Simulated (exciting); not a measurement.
# X-ray absorption near the S L₂,₃ edge of CdS, electron and core hole interacting

Hawleyite (CdS) in the cubic space group F4̄3m, with a = 5.833 Å. The absorbing S atom has four Cd at 2.53 Å as nearest neighbours. The S L₂,₃ edge comes from the Bethe–Salpeter equation on PBE bands in exciting, an all-electron program, with 19 empty bands on 4 × 4 × 4 k-points and a Lorentzian half width of 0.45 eV. One curve leaves out the interaction between the excited electron and the core hole.

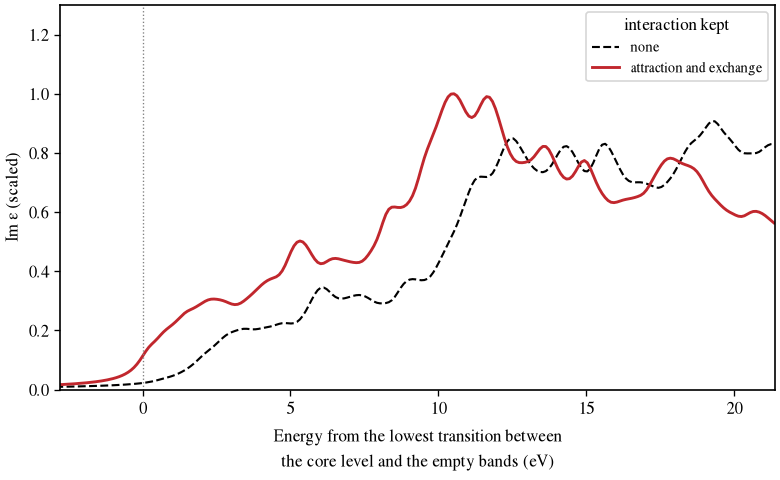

In the range drawn the curve without any interaction is highest at 12.5 and 19.3 eV, the one with the full interaction at 10.5 and 11.7 eV. Of the absorption drawn, the part below 3 eV rises from 3 to 7 %. The first bright line lies 0.2 eV above the plot's zero but 0.5 eV below the lowest transition that this mesh of k-points holds: the core hole attracts the electron, but whether it binds it this run doesn't tell. On 64 k-points such energies aren't converged. Leaving out the exchange part of the interaction changes the curve by at most 7 % of its height. Small wiggles at higher energy come partly from the coarse mesh. Absolute edge energies aren't given, since Kohn–Sham levels miss them by far.

Values given without a source come from calculations.

Measured cost of this study's runs, whether or not they are used above (exciting, PBE, LAPW, CdS, 2 atoms, k-mesh 4×4×4), on shared hosts:

| run | empty bands | hardware | runs | wall time |
| --- | --- | --- | --- | --- |
| SCF | – | 2 MPI ranks of Arm Neoverse V1 | 2 | 15 s each |
| core-level BSE | 19 | 2 MPI ranks of Arm Neoverse V1 | 1 | 27 min |
| independent-particle core spectrum, from stored matrix elements | 19 | 2 threads of Arm Neoverse V1 | 1 | 1.5 s |
| core-level BSE without exchange, from stored matrix elements | 19 | 2 threads of Arm Neoverse V1 | 1 | 5.2 min |

Each time is that of one step. Some steps read the files of earlier runs, which need not all be listed here.
